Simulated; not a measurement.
# P4O: what a guessed cell relaxes into, part 4 of 4

The task: take a trial cell of P4O to zero force and stress.

DFT PBE, scalar-relativistic, plane waves, PAW. The steps go on from the part before.

## 6. Relaxation repeated from the relaxed cell

input.yaml reads:

```yaml
crystal:
  lattice:
    - [0.0, 2.7953471854, 9.701361976]
    - [1.5499073694, 0.0, 9.701361976]
    - [1.5499073694, 2.7953471854, 0.0]
  atoms:
    - { symbol: P, position: [0.4216523903, 0.4216523903, 0.5783476097] }
    - { symbol: P, position: [0.8425170349, 0.8425170349, 0.1574829651] }
    - { symbol: P, position: [0.1574829651, 0.1574829651, 0.8425170349] }
    - { symbol: P, position: [0.5783476097, 0.5783476097, 0.4216523903] }
    - { symbol: O, position: [0.0, 0.0, 0.0] }
basis:
  ecutwfc: 420
kpoints:
  mp_grid: { grid: [14, 14, 14] }
hamiltonian:
  xc: pbe
scf:
  occupations: { method: gaussian, width: 0.1 }
output:
  forces: true
  stress: true
  eigenvalues: true
  write_density: true
  write_potential: true
  elf: true
  volumetric_format: npy
relax:
  adjacent_minimum: "off"
  f_tol: 0.01
  max_steps: 80
  cell: { stress_tol: 0.05 }
```

Command:

```bash
> dft run input.yaml --threads 1 --pin off --max-ram 2560MiB --backend cpu --events-out ev --progress --plain --runs-dir out
```

Log:

```text
Warning: RAYON_NUM_THREADS=1 ignored (pool sized by the plan → 1); use --threads N
basis.fft_grid_basis auto: the FFT boxes are laid along the combinations [[1, -1, 0], [0, 1, 0], [-1, 1, 1]] of the cell's own vectors, 3.196, 9.824 and 3.100 Å long. The dense box has 24×72×24 points. Along the cell's own vectors, as sized, it would have 72×72×24, 3.00 times as many. basis.fft_grid_basis: typed keeps the cell's own vectors: state it where this run's energies or levels are differenced outside the engine with another run's, or held beside a run that keeps those vectors. Those combinations have planes normal to reciprocal vector 3, as the cell's own vectors have. Each planar average written beside output.write_density, output.write_potential has a row for each plane of the box: 24. The volumetric files lie along those combinations, not along the cell's own vectors: a cube or XSF file states them, and fields.json those of NumPy files.
Engine: dft, x86_64-unknown-linux-gnu
Pseudopotentials: kind: paw
Pseudopotential: P, paw, valence charge 5, recommended cutoff 420 eV (normal), P.paw
Pseudopotential: O, paw, valence charge 6, recommended cutoff 420 eV (normal), O.paw
Functional definition: PBE
  parameter kappa = 0.804
  parameter beta = 0.06672455060314922
  exchange = pbe_x(kappa = kappa, mu = beta*pi^2/3)
  correlation = pbe_c(beta = beta)
Crystal: 5 atoms, lattice volume = 84.063 Å³
Basis set: ecut = 420 eV, 1633 PW (Γ), FFT grids on a1−a2, a2, −a1+a2+a3, exchange–correlation on 48×144×48 points (8 copies of the dense FFT grid, shifted against one another)
Bands: 18, of which v1, the nominal top of the filled ones, is band 13 counted from 1 (12 counted from 0)
Symmetry: 8 space group operations
Space group: Fmmm (ITA 69), of the structure as read, at distance tolerance 4.4e-5 Å
k-points: 428 of 2744
Non-local potential: P, projectors of the file, l = 0: 2, l = 1: 2, l = 2: 2
Non-local potential: O, projectors of the file, l = 0: 2, l = 1: 2, l = 2: 1
PAW form: soft (Blöchl's): semilocal exchange-correlation on the pseudo side does not see the compensation charge
PAW one-centre angular grid: P, 110 points (default); XC on 64 Gauss nodes
PAW one-centre angular grid: O, 110 points (default); XC on 64 Gauss nodes
Initial density: superposition of atomic densities (neutral atoms: chi_scale 0, normalization atom), corrected by the library's trained network
Initial wavefunctions: pseudopotential atomic-orbital guess
Functional: x = pbe(κ = 0.804, μ = 0.2195149727645171), c = pbe(β = 0.06672455060314922)
SCF iter   1: F=—  HF=-3585.296372 eV  |F-HF|=—  |Δ(HF+E_count)|=         —  Δρ=9.26e-3  dr2=4.90e-1  ethr=1.77e-3  ⟨swp⟩=8.5  Hψ=52704  notcnv=0
preconditioner: auto → none  [metal: Δε(μ)=0.010 eV  Ē_g=9.053 eV  σ=0.100 eV  W_gap=0.05  n_scr=6 (ndim 8)  ℏωp=20.7 eV  f_vac=0.000  D(μ)=2.08/eV (n_scr^D=6)  sad-step TF]
SCF iter   2: F=—  HF=-3585.286314 eV  |F-HF|=—  |Δ(HF+E_count)|=   1.01e-2  Δρ=8.39e-3  dr2=4.52e-1  ethr=1.77e-3  ⟨swp⟩=1.0  Hψ=11151  notcnv=0
SCF iter   3: F=—  HF=-3585.247226 eV  |F-HF|=—  |Δ(HF+E_count)|=   3.91e-2  Δρ=2.30e-3  dr2=1.47e-2  ethr=1.74e-3  ⟨swp⟩=2.3  Hψ=10731  notcnv=0
SCF iter   4: F=—  HF=-3585.245358 eV  |F-HF|=—  |Δ(HF+E_count)|=   1.87e-3  Δρ=8.44e-4  dr2=2.14e-3  ethr=5.64e-5  ⟨swp⟩=2.5  Hψ=13026  notcnv=0  defer=103
SCF iter   5: F=—  HF=-3585.245287 eV  |F-HF|=—  |Δ(HF+E_count)|=   7.11e-5  Δρ=3.17e-4  dr2=2.59e-4  ethr=8.25e-6  ⟨swp⟩=2.3  Hψ=10070  notcnv=0  defer=107
SCF iter   6: F=—  HF=-3585.245298 eV  |F-HF|=—  |Δ(HF+E_count)|=   1.10e-5  Δρ=9.62e-5  dr2=1.10e-5  ethr=9.98e-7  ⟨swp⟩=2.2  Hψ=9905  notcnv=0  defer=107
SCF iter   7: F=—  HF=-3585.245297 eV  |F-HF|=—  |Δ(HF+E_count)|=   8.06e-7  Δρ=2.19e-5  dr2=6.31e-7  ethr=4.23e-8  ⟨swp⟩=2.7  Hψ=12973  notcnv=0  defer=222
SCF iter   8: F=-3585.245297 eV  HF=-3585.245297 eV  |F-HF|=3.61e-9  |Δ(HF+E_count)|=   2.72e-7  Δρ=2.30e-6  dr2=2.30e-9  ethr=3.85e-10  ⟨swp⟩=15.1  Hψ=66698  notcnv=0
SCF 1 converged in 8 iterations: F = -3585.245297 eV  dr2 = 2.30e-9
relax step   1: F+E_penalty+E_count = -3585.24529726 eV  Δ(F+E_penalty+E_count) = +0.000e0 eV  max|allowed force component| = 4.983e-3 eV/Å  Δτ_max = 0.0000 Å  P = +0.008 GPa  Ω = 84.063 Å³  (8 SCF iters, dr2 threshold 1.00e-7 eV, accepted)
Initial density: handed on by an earlier stage of this run
Initial wavefunctions: pseudopotential atomic-orbital guess (no wavefunctions were taken with the density)
iter 1 solved again at ethr=4.34e-7 eV; its pass at ethr=3.10e-3 eV (dr2=1.13e-4 eV) is discarded
SCF iter   1: F=—  HF=-3585.245301 eV  |F-HF|=—  |Δ(HF+E_count)|=         —  Δρ=2.42e-6  dr2=2.43e-9  ethr=4.34e-7  ⟨swp⟩=3.9  Hψ=76624  notcnv=0
eigensolver tolerance schedule: the retry pair's looser diagonalisation over-reported the residual by 46338.90 of it (diagonalisation noise at an unbounded share of the residual, at the tolerance the schedule requests for it); recorded, not acted on — ethr = c·dr2/N_el stays at c = 1.0e-1
preconditioner: auto → none  [metal: Δε(μ)=0.002 eV  Ē_g=9.016 eV  σ=0.100 eV  W_gap=0.01  n_scr=6 (ndim 8)  ℏωp=20.7 eV  f_vac=0.000  D(μ)=2.01/eV (n_scr^D=6)]
SCF iter   2: F=—  HF=-3585.245297 eV  |F-HF|=—  |Δ(HF+E_count)|=   4.07e-6  Δρ=1.26e-6  dr2=8.69e-10  ethr=9.36e-12  ⟨swp⟩=4.7  Hψ=22094  notcnv=0
SCF iter   3: F=—  HF=-3585.245297 eV  |F-HF|=—  |Δ(HF+E_count)|=   1.10e-9  Δρ=5.15e-7  dr2=1.33e-10  ethr=3.34e-12  ⟨swp⟩=2.4  Hψ=12299  notcnv=0
iter 4 did not close the SCF: its close was put off for the readings that it lacked (scf_convergence_deferred on its scf_iter line)
SCF iter   4: F=-3585.245297 eV  HF=-3585.245297 eV  |F-HF|=2.73e-11  |Δ(HF+E_count)|=  2.45e-10  Δρ=1.43e-7  dr2=4.21e-11  ethr=1.00e-12  ⟨swp⟩=2.3  Hψ=12619  notcnv=0
iter 5 did not close the SCF: its close was put off for the readings that it lacked (scf_convergence_deferred on its scf_iter line)
SCF iter   5: F=-3585.245297 eV  HF=-3585.245297 eV  |F-HF|=4.55e-13  |Δ(HF+E_count)|=  3.64e-12  Δρ=3.97e-8  dr2=6.58e-13  ethr=1.00e-12  ⟨swp⟩=1.0  Hψ=7713  notcnv=0
iter 6 did not close the SCF: its close was put off for the readings that it lacked (scf_convergence_deferred on its scf_iter line)
SCF iter   6: F=-3585.245297 eV  HF=-3585.245297 eV  |F-HF|=9.09e-13  |Δ(HF+E_count)|=  1.36e-12  Δρ=1.27e-8  dr2=9.90e-14  ethr=1.00e-12  ⟨swp⟩=1.0  Hψ=7725  notcnv=0
iter 7 did not close the SCF: its close was put off for the readings that it lacked (scf_convergence_deferred on its scf_iter line)
SCF iter   7: F=-3585.245297 eV  HF=-3585.245297 eV  |F-HF|=2.27e-12  |Δ(HF+E_count)|=  9.09e-13  Δρ=3.37e-9  dr2=4.69e-15  ethr=1.00e-12  ⟨swp⟩=1.0  Hψ=7718  notcnv=0
SCF iter   8: F=-3585.245297 eV  HF=-3585.245297 eV  |F-HF|=0.00e0  |Δ(HF+E_count)|=    0.00e0  Δρ=1.07e-9  dr2=9.18e-16  ethr=1.00e-12  ⟨swp⟩=5.8  Hψ=36230  notcnv=0
SCF 2 converged in 8 iterations: F = -3585.245297 eV  dr2 = 9.18e-16
relax step   2: F+E_penalty+E_count = -3585.24529727 eV  Δ(F+E_penalty+E_count) = -7.085e-10 eV  max|allowed force component| = 4.989e-3 eV/Å  Δτ_max = 0.0000 Å  P = +0.008 GPa  Ω = 84.063 Å³  stress off target by 3.82e-2 GPa  SCF on the basis re-selected at this cell (its energy is not comparable with the rows above)  (8 SCF iters)
basis re-selected at this cell: Δ(F+E_penalty+E_count) = -7.085e-10 eV, ΔP = +0.000 GPa vs the last step (what re-selecting the basis moved, of the pressure what is left beyond the Pulay correction that the steps carried, after the strain that the cell walked since its last selection, with what the two solves' SCF thresholds leave and, on support functions, any second-order correction that the steps lacked; it is no measure of the basis error at this ecutwfc). This SCF's stress stands 3.82e-2 GPa from its target on what of the cell is left free (relax.cell.stress_tol is 5.00e-2 GPa) and its largest allowed force component is 4.99e-3 eV/Å (relax.f_tol is 1.00e-2 eV/Å): within both
SCF converged after 8 iterations
Free energy (F): -3585.245297 eV
Harris-Foulkes:  -3585.245297 eV  (|F-HF|=0.00e0)
Internal energy: -3585.235255 eV  (E = F + TS)
E sigma→0 (E₀):  -3585.240276 eV
Entropy (-TS):   -0.010043 eV (-2.009 meV/atom)
Fermi energy:    6.923999 eV
--- Per-component energies (eV) ---
  E_band       = 6.618381
  E_kinetic    = 449.545972
  E_local      = -1091.613952  (includes V_loc(G=0)·N_el)
  E_nonlocal   = 182.618683
  E_hartree    = 431.549391
  E_xc         = -316.373703
  E_vxc        = -333.014106  (∫ρ·V_xc dr)
  E_paw        = -2433.696073  (= ΣΔE_a)
  E_vpaw       = -64.019281  (= ΣTr[D̂ρ^β])
  E_aug_tail   = 0.002283  (compensation charges beyond the density's cutoff)
  E_ewald      = -807.267855
  E_smearing   = -0.010043  (= −TS)
  E_closure    = -0.000000  (closes the sum)
  Σ components = -3585.245297   (vs F -3585.245297, Δ=0.00e0)
--- Forces (eV/Å), atoms counted from 1 ---
  atom   1  P      0.00000000    -0.00000000    -0.00498946
  atom   2  P      0.00000000    -0.00000000     0.00219647
  atom   3  P     -0.00000000     0.00000000    -0.00219647
  atom   4  P     -0.00000000     0.00000000     0.00498946
  atom   5  O     -0.00000000     0.00000000    -0.00000000
  max |Σ_I F_I| component: 6.31e-30 eV/Å
--- Stress (GPa, compression-positive) ---
       -0.032878      -0.000000       0.000000
       -0.000000       0.019439       0.000000
        0.000000       0.000000       0.038245
  P = ⅓ Tr σ = 0.0083 GPa (0.083 kbar)
--- Band table (eV; the first three rows and the last of 428) ---
  k-point 0: bands = ["-12.3945", "-7.9994", "-7.4166", "-1.9112", "-0.8444", "2.7696", "3.5966", "4.4121", "4.5965", "6.0682", "6.6663", "8.1649", "8.2138", "8.2613", "10.7958", "10.9890", "11.3592", "11.7700"]
  k-point 1: bands = ["-12.3524", "-7.9085", "-7.3378", "-1.8378", "-0.8552", "2.4419", "3.5448", "4.4814", "4.9049", "5.5425", "6.1142", "7.9248", "8.0952", "8.3559", "10.3434", "10.5558", "11.5669", "12.1553"]
  k-point 2: bands = ["-12.2312", "-7.6364", "-7.1032", "-1.6229", "-0.9495", "1.9755", "3.1595", "4.3823", "4.7525", "4.8532", "5.7594", "7.5101", "7.7008", "8.0483", "9.4653", "9.7076", "11.8386", "12.3658"]
  k-point 427: bands = ["-12.3943", "-8.0360", "-7.3630", "-2.2082", "-0.3358", "2.7598", "2.7694", "4.5963", "5.3370", "6.0831", "6.6460", "7.5234", "8.1447", "8.2818", "10.8265", "10.9570", "11.6504", "12.0891"]
--- Relaxed structure (1 steps of the walk, 1 accepted, 1 SCFs on fresh bases) ---
  F+E_penalty+E_count = -3585.24529727 eV   max|allowed force component| = 4.989e-3 eV/Å   (the final SCF, on the basis selected at the relaxed cell)
  cell:  # Å, volume = 84.0629 Å³
    - [0.0, 2.7953471854, 9.701361976]
    - [1.5499073694, 0.0, 9.701361976]
    - [1.5499073694, 2.7953471854, 0.0]
  atoms:
    - { symbol: P, position: [0.4216523903000002, 0.42165239029999996, 0.5783476097] }
    - { symbol: P, position: [0.8425170349000001, 0.8425170348999999, 0.15748296510000004] }
    - { symbol: P, position: [0.15748296510000012, 0.1574829650999999, 0.8425170349] }
    - { symbol: P, position: [0.5783476097000001, 0.5783476096999999, 0.4216523903] }
    - { symbol: O, position: [0.0, 0.0, 0.0] }
```

Run time: 79 s. Hardware: 1 thread of AMD EPYC 7B13 (Zen 3), shared host; peak memory 0.85 GiB.

Step by step:

```
step  energy from step 1 (eV/cell)  largest force component (eV/Å)  pressure (GPa)  volume (Å³)
   1                        0.0000                          0.0050            0.01        84.06
   2                        0.0000                          0.0050            0.01        84.06
```

Step 1 is the start. Step 2 repeats the geometry before it on a plane-wave basis chosen anew for that cell, so its energy need not be comparable with the rows above.

Lengths and angles in the start's conventional setting:

|  | before | after | change |
| --- | --- | --- | --- |
| a (Å) | 3.100 | 3.100 | 0.0 % |
| b (Å) | 5.591 | 5.591 | 0.0 % |
| c (Å) | 19.403 | 19.403 | 0.0 % |
| volume (Å³/atom) | 16.81 | 16.81 | 0.0 % |
| shortest distance (Å) | 2.171 | 2.171 | 0.0 % |
| space group (0.01 Å) | Fmmm | Fmmm | same |

Forces and stress were held to the start's 8 operations: a distortion of lower symmetry was not tested.

The maps below are laid out on this run's own conventional cell (a, b, c = 3.100, 5.591, 19.403 Å).

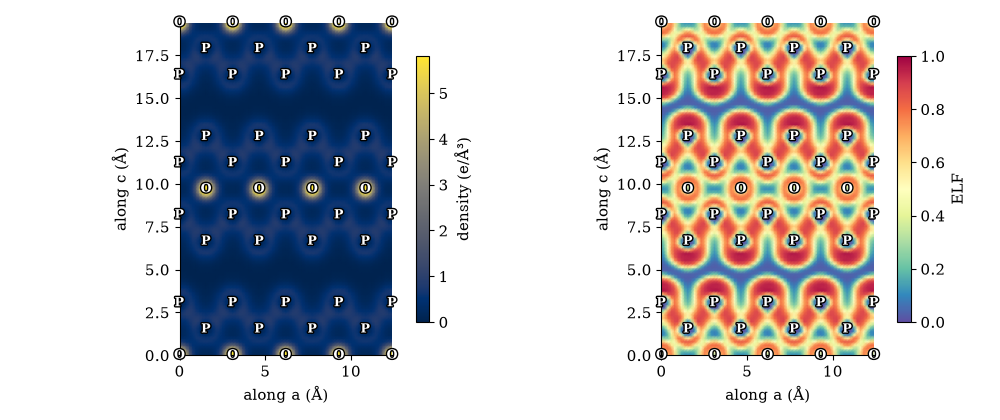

Density (left) and ELF (right) in a lattice plane of the grid's cell (edges 3.10 and 19.40 Å, at 0.000 of the third edge), which holds P and O. Only atoms in the plane are labelled; the density scale stops at 5.81 e/Å³. Both are smooth fields of the valence electrons: close to the nuclei they are not physical.

The highest ELF values outside the cores: 0.96 beside P, off the lines to its neighbours, 0.7 Å from P; 0.89 on the P–P line, 0.7 Å from P; 0.87 beside O, off the lines to its neighbours, 0.6 Å from O.

## 7. A run with other settings

input.yaml, as its differences from that of step 6:

```diff
@@ -19,10 +19,7 @@
   occupations: { method: gaussian, width: 0.1 }
+  max_iter: 2
 output:
   forces: true
+  eigenvalues: true
   stress: true
-  eigenvalues: true
-  write_density: true
-  write_potential: true
-  elf: true
-  volumetric_format: npy
 relax:
```

Command:

```bash
> dft run input.yaml --threads 1 --pin off --max-ram 2560MiB --backend cpu --events-out ev --progress --plain --runs-dir out
```

Log:

```text
Warning: RAYON_NUM_THREADS=1 ignored (pool sized by the plan → 1); use --threads N
The last accepted step is kept in <dir> (removed where the run ends without a failure and the disk answers)
basis.fft_grid_basis auto: the FFT boxes are laid along the combinations [[1, -1, -1], [0, 1, 0], [0, 0, 1]] of the cell's own vectors, 3.100, 9.824 and 3.196 Å long. The dense box has 24×72×24 points. Along the cell's own vectors, as sized, it would have 72×72×24, 3.00 times as many. basis.fft_grid_basis: typed keeps the cell's own vectors: state it where this run's energies or levels are differenced outside the engine with another run's, or held beside a run that keeps those vectors.
[... 9 set-up lines as earlier in the session ...]
Crystal: 5 atoms, lattice volume = 84.063 Å³
Basis set: ecut = 420 eV, 1633 PW (Γ), FFT grids on a1−a2−a3, a2, a3, exchange–correlation on 48×144×48 points (8 copies of the dense FFT grid, shifted against one another)
Bands: 18, of which v1, the nominal top of the filled ones, is band 13 counted from 1 (12 counted from 0)
[... 2 set-up lines as earlier in the session ...]
k-points: 428 of 2744
[... 8 set-up lines as earlier in the session ...]
SCF iter   1: F=—  HF=-3585.296356 eV  |F-HF|=—  |Δ(HF+E_count)|=         —  Δρ=9.27e-3  dr2=4.92e-1  ethr=1.77e-3  ⟨swp⟩=6.1  Hψ=104761  notcnv=0
preconditioner: auto → none  [metal: Δε(μ)=0.010 eV  Ē_g=9.053 eV  σ=0.100 eV  W_gap=0.05  n_scr=6 (ndim 8)  ℏωp=20.7 eV  f_vac=0.000  D(μ)=2.08/eV (n_scr^D=6)  sad-step TF]
SCF iter   2: F=—  HF=-3585.286122 eV  |F-HF|=—  |Δ(HF+E_count)|=   1.02e-2  Δρ=8.39e-3  dr2=4.52e-1  ethr=1.77e-3  ⟨swp⟩=5.0  Hψ=51335  notcnv=0
Error: did not converge after 2 iterations: dr2 = 4.52e-1 (threshold 1.00e-7), under the density mixer `msr1`, which `scf.mixing.algorithm: auto` chose by the deck's other keys (type `scf.mixing.algorithm: msr1` to keep it); raise `scf.max_iter`, which need not help a stalled SCF, or adjust the mixing (`scf.mixing`) or, under a smearing, its width (`scf.occupations.width`, in either direction: another width is another result); this SCF holds its density and magnetisation to the symmetry operations that it keeps, and cannot end on a state that breaks one of them: if the state sought breaks one, re-run with `crystal.symmetry.detect: false`, without `crystal.symmetry.time_reversal: true`, on a non-collinear deck whose state breaks time reversal, with `crystal.symmetry.time_reversal: false` beside it (there exact exchange or a DFT+U term alone can polarise the run; a magnetic state wants starting moments), where the deck allows it (that run may end on another state, and need not converge either); this run sums exchange and correlation on more points than the dense box has (`basis.xc_grid`), where a deck that converges on the dense box may not converge: try another level (where the key is left out runs that use forces, runs that use the stress, dielectric runs by a finite field, finite-displacement phonons, runs of phonons.displacement_patterns under a GGA or a meta-GGA, phonons by method: dfpt, dielectric runs by the response, runs on support functions, runs on PAW files under a meta-GGA or a hybrid on one, runs at kind: all_electron or under a hybrid on a GGA, runs under a text's formulas of a gradient, and runs on PAW files that evaluate rPW86 or Becke's exchange or LYP's correlation can take a finer level, which can go by the root key accuracy; a number is taken as typed), or, where it is served, `1`, the dense box, on which forces and the stress change with where the atoms sit on the grid; a lower level also moves a field's Born charges, by the response (dielectric, § Limitations, in the input reference) or by a finite field; under a meta-GGA, try another mixer (`scf.mixing.algorithm: anderson` or `broyden`); mind that the stability of the state on which such a run converges can go unchecked at the default of `scf.lower_state_search`; see `basis.xc_grid`, Limitations — the other mixer that `auto` picks from is left to try (`scf.mixing.algorithm: broyden`); it can need more iterations, either can converge an SCF that the other leaves open, and the two can end on different states; the input reference at `scf.mixing.algorithm` says more, and from which start to try it
```

Wall time 21 s (1 thread of AMD EPYC 7B13 (Zen 3), shared host); peak memory 0.8 GiB.

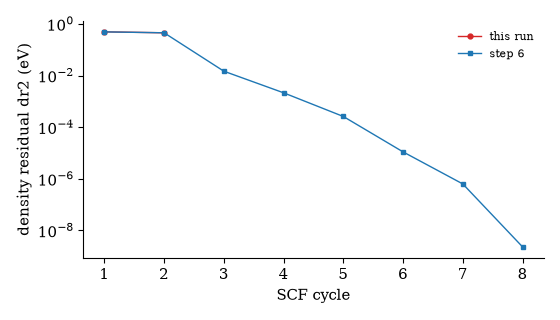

Residual by cycle in both runs.

## 8. What went wrong

No self-consistency after 2 cycles. The density residual dr2 stood at 0.452 eV (threshold 1.0e-7). Its last energy is not a result.

The suspect setting: scf.max_iter is 2. The cap on SCF cycles is too low for this system: the loop was cut off before the input and output densities agreed.

Fix: delete scf.max_iter (the default then holds).

## 9. Results

This closing draws on all 4 parts. Changes of volume or cell count from the first structure of part 1.

| quantity | value |
| --- | --- |
| symmetry at the end (tolerance 0.05 Å) | space group Fmmm (No. 69) |
| conventional cell | a = 3.100 Å, b = 5.591 Å, c = 19.403 Å, α = 90.00°, β = 90.00°, γ = 90.00° |
| volume | 16.81 Å³/atom |
| energy over the elements (uncorrected; H, N, O, F and Cl as molecules), black P | +0.48 eV/atom |
| gap on the mesh | none (metal) |

What this shows: The space group Fmmm (No. 69) is kept, and the volume per atom shrinks by 6.2 % from the first guess. The formation energy is positive, so the separate elements lie lower. No finished test with a distortion of lower symmetry is shown, so the end may be a saddle point. Some metallic runs here have no spin polarisation while others do; where cell and settings agree, the difference is what magnetism gains. Other magnetic orders were not searched.
